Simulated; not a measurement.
# Band structure of PbO by PBEsol, LDA and PBE

Litharge (PbO) in the tetragonal space group P4/nmm; a = 3.990 Å and c = 5.010 Å. The same cell and path were run with PBEsol, LDA and PBE. Each set has its zero at its own valence-band top.

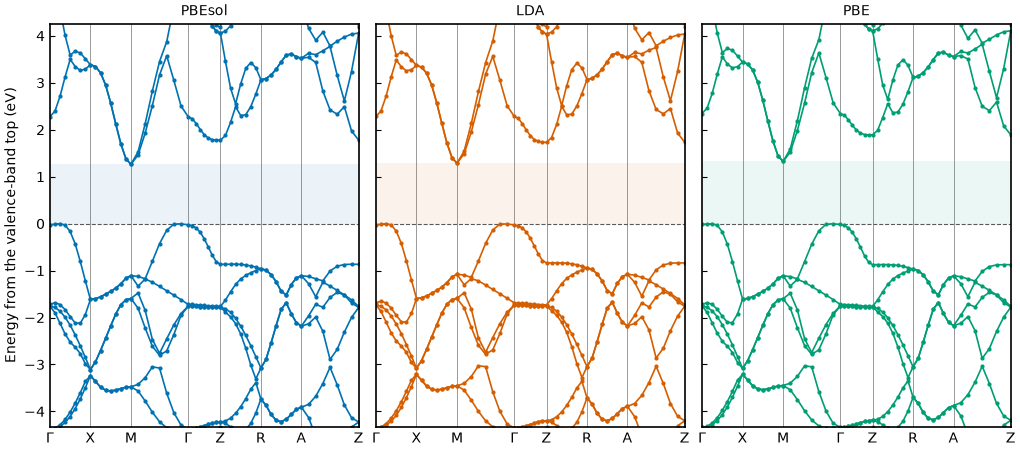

| functional | gap on the path (eV) | smallest vertical gap (eV) | valence top | conduction bottom |
| --- | --- | --- | --- | --- |
| PBEsol | 1.26 | 2.19 | between Γ and X (about 25 % of the way from Γ) | M |
| LDA | 1.29 | 2.17 | between Γ and X (about 25 % of the way from Γ) | M |
| PBE | 1.32 | 2.28 | between Γ and X (about 25 % of the way from Γ) | M |

PBE gives the widest gap on this path, 1.32 eV, and PBEsol the narrowest, 1.26 eV: 0.06 eV apart. Both band edges stay at the same points. Spin–orbit coupling is left out; with Pb in the crystal it would split and shift some of these bands, gaps included.

Values given without a source come from calculations.

Run times and hardware (PbO, 4 atoms, k-mesh 8×8×6, cutoff 420 eV), all on 4 threads of Arm Neoverse V2, shared host:

| run | level | dense mesh | wall time |
| --- | --- | --- | --- |
| relaxation of atoms | LDA | – | 7 s |
| SCF, dense-mesh levels and bands, from a saved state | LDA | 14×14×12 | 6.6 s |
| SCF | PBE | – | 1.9 s |
| SCF, dense-mesh levels and bands, from a saved state | PBE | 12×12×10 | 5.2 s |
| SCF | PBEsol | – | 2.1 s |
| SCF, dense-mesh levels and bands, from a saved state | PBEsol | 12×12×10 | 5.2 s |
